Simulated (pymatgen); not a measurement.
# MgCo₂O₄ seen with X-rays and with neutrons

MgCo₂O₄, trigonal, space group R3m (No. 160), with a = 5.950 Å and c = 14.656 Å (computed by DFT). Both patterns were computed from this one structure by kinematic theory, for X-rays of 1.0694 Å and neutrons of 1.225 Å (nuclear scattering alone). The axis Q = 4π sin θ/λ doesn’t depend on the wavelength, so lines of the same planes stand at the same place.

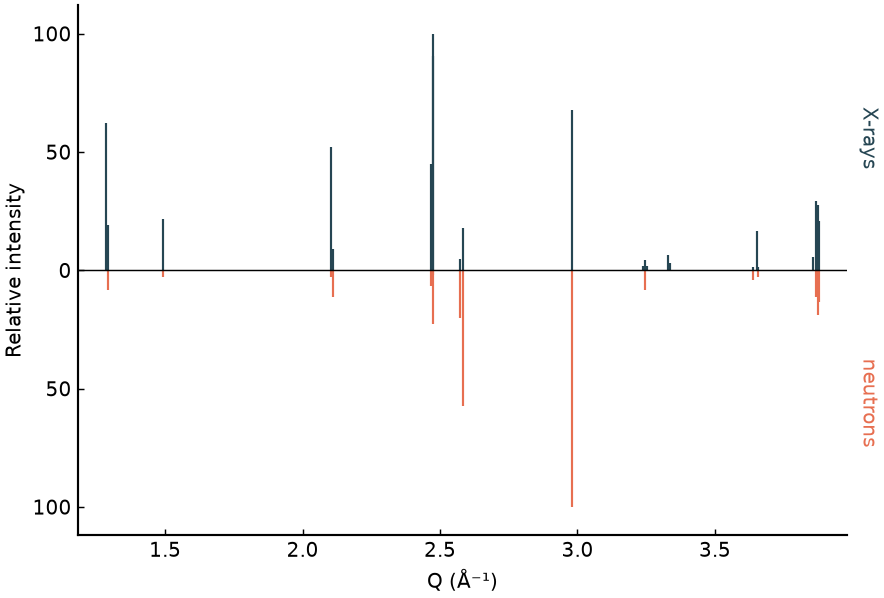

In the range that both cover, (021) (d = 2.538 Å) is the strongest line with X-rays and (024) (d = 2.108 Å) with neutrons. (202) goes from 18 % with X-rays to 57 % with neutrons. (021) goes from 100 % with X-rays to 2 % with neutrons. X-rays scatter from electrons, so Co with 27 of them outweighs O with 8, and the atoms' scattering falls off towards high Q. Neutrons scatter from nuclei, without such a fall-off, and with scattering lengths that have nothing to do with the number of electrons: 2.5 fm for Co, 5.4 fm for Mg and 5.8 fm for O. The X-ray pattern was computed with B factors of 1.0 to 1.8 Å², the neutron pattern with B factors of 1.2 to 1.5 Å². Both patterns are scaled to their strongest line in the range shown; lines under about 2 % are missing. Whether MgCo₂O₄ takes this structure at room conditions isn't tested here.

Measured cost of the runs behind these results (pymatgen, MgCo2O4), all on 1 thread of Arm Neoverse N1, shared host:

| run | wall time |
| --- | --- |
| X-ray powder pattern | 2.7 s |
| neutron powder pattern | 2.9 s |
